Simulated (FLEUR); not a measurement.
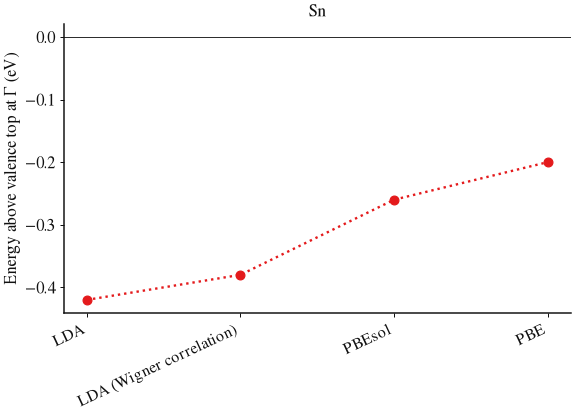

Lowest conduction level at Γ, counted from the valence-band top at Γ, by several methods on one cell of diamond-type Sn, space group Fd-3m, 2 atoms in the primitive cell, volume scaled by a factor 0.94; cubic a = 6.335 Å. All runs are without spin-orbit coupling and carry no moments. A negative value at Γ means that the s-like level, then filled, lies under the p-like triplet: the bands are inverted and there is no gap.

| method | program | Γ (eV) |
| --- | --- | --- |
| LDA | FLEUR | −0.42 |
| LDA (Wigner correlation) | FLEUR | −0.38 |
| PBEsol | FLEUR | −0.26 |
| PBE | FLEUR | −0.20 |

Question: One method is left out: r2SCAN. Predict its row. It was run as: r2SCAN, all-electron, 7×7×7 k mesh, Fermi-Dirac smearing of 0.05 eV (FLEUR MaX-R8.1 (later development tree)).

Answer: A meta-GGA of this kind opens the gap over the LDA and GGA values shown, the highest of which is −0.20 eV (PBE) at Γ. r2SCAN gives 0.20 eV at Γ, which is +0.40 eV from PBE at Γ.

Question: Which methods leave a gap at Γ?

Answer: r2SCAN (0.20 eV); under LDA, LDA (Wigner correlation), PBEsol and PBE the bands are inverted and the gap is closed.

Question: How do the methods rank at Γ?

Answer: From low to high: LDA −0.42, LDA (Wigner correlation) −0.38, PBEsol −0.26, PBE −0.20, r2SCAN 0.20 eV.

Settings. LDA: all-electron, 7×7×7 k mesh, Fermi-Dirac smearing of 0.05 eV (FLEUR MaX-R8.1 (patched build s14)). LDA (Wigner correlation): all-electron, 7×7×7 k mesh, Fermi-Dirac smearing of 0.05 eV (FLEUR). PBEsol: all-electron, 7×7×7 k mesh, Fermi-Dirac smearing of 0.05 eV (FLEUR). PBE: all-electron, 7×7×7 k mesh, Fermi-Dirac smearing of 0.05 eV (FLEUR MaX-R8.1 (later development tree)).

These are five of the 14 methods that were run on this cell. Runs that lie over 0.07 eV from the median of the programs for their method weren't drawn. Spin-orbit coupling is left out, which matters for Sn. This isn't the form of Sn at room conditions, which is tetragonal (white tin). r2SCAN: the meta-GGA is that of a development version, with a GGA for the radial functions and cores and without core tails. LDA, GGA and most meta-GGA functionals understate gaps.

Time and hardware: 5 timed runs behind this (inputs of 2 atoms) took 11 to 41 s of wall time each (median 18 s), on one thread of various AMD EPYC, Arm Neoverse and Intel Xeon processors. Of these: PBE equation of state, 11 s; Wigner equation of state, 18 s; PBEsol equation of state, 36 s; r2SCAN equation of state, 41 s. Launch command of the longest: `inpgen -f crystal.txt -profile fastHighL; fleur_MPI`. Each time covers all that its run computed. The hosts were shared with other jobs.
